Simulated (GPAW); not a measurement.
TlF (P4/nmm), F K edge of atom 3, with 1 Tl at 2.43 Å and 4 Tl at 2.76 Å (5-fold, site symmetry 4mm). Method: GPAW, LDA, full core hole (charged cell), 16-atom cell with 7.6 Å between holes, 3×3×3 k points, dipole transitions, Gaussian full width 0.9 eV up to 4 eV, rising linearly to 3.5 eV at 25 eV, without spin-orbit coupling.

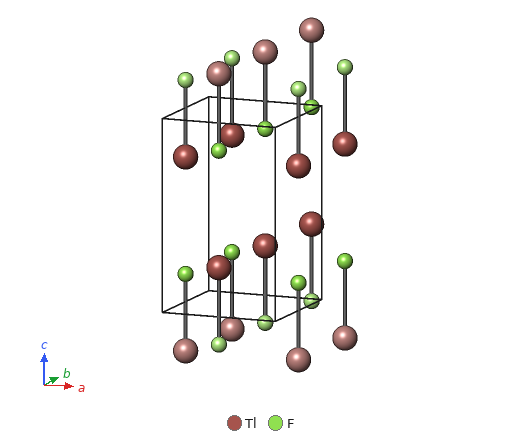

The structure (thallium brown, fluorine green). 1×2×1 cells are drawn. Some periodic images of atoms are drawn too.

```xyz
4
Lattice="3.7828 0.0000 0.0000 0.0000 3.7828 0.0000 0.0000 0.0000 6.1231" Properties=species:S:1:pos:R:3 pbc="T T T"
Tl    0.0000    1.8914    4.5685
Tl    1.8914    0.0000    1.5547
F     0.0000    1.8914    0.8732
F     1.8914    0.0000    5.2500
```

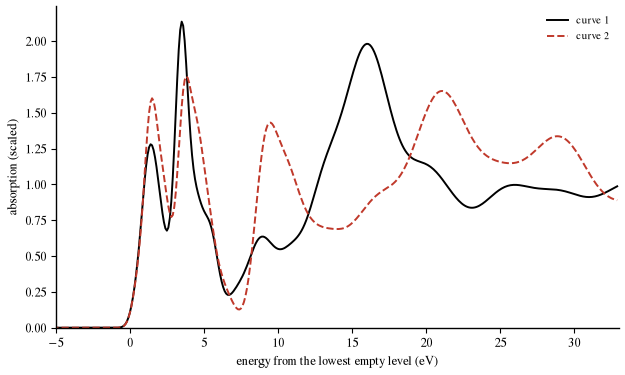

Energy from the lowest empty level; a common scale on which the isotropic spectrum has a mean of 1 over the first 20 eV.

**Question.** The curves are for the electric vector along different Cartesian axes of the cell as given, averaged over the symmetry-equivalent atoms. Which is which?

Curve 1: along x (⊥ c) (the other in-plane axis gives the same curve within 3 %), main maxima 1.4 eV (1.28), 3.5 eV (2.14) and 16.0 eV (1.98). Curve 2: along z (c), main maxima 1.5 eV (1.60), 3.8 eV (1.75) and 21.1 eV (1.65). A K edge sees empty p states on the absorber. Each direction probes the empty orbitals that point along it. The mesh is coarse (0.34 Å⁻¹ between points), so small maxima may be mesh ripples. Lifetime broadening is put in by hand, and intensities beyond about 20 eV depend on it and on the partial waves.

What the underlying runs cost (GPAW, LDA, TlF, cutoff 500 eV), all on 4 MPI ranks of Arm Neoverse V2, shared host:

| run | atoms | k-mesh | spectrum's k-mesh | empty bands | core hole | wall time |
| --- | --- | --- | --- | --- | --- | --- |
| SCF | 4 | 7×7×4 | – | – | – | 8.6 s |
| core-level spectrum | 16 | 3×3×3 | 3×3×3 | 211 | FCH | 5.9 min |

[Banner, clock and machine lines of the logs are left out without a mark of their own.]

[Logs are printed without paths, hosts, clocks, repeated set-up lines and the standing remarks that a program may print on its own settings, such as how far it seeks lower states.]

[Hosts, paths, dates, database ids (printed as entryN), source tags and the programs' standing remarks are cut or masked in the printed files.]

[Lists of maxima count a maximum above −3 eV only where it reaches 4 % of the highest in the window and stands out from its surroundings by 2 % of it (1.5 % where it reaches 55 %); shoulders and weaker maxima are passed over, and of the rest the first, up to two pre-edge ones and the few strongest are named.]
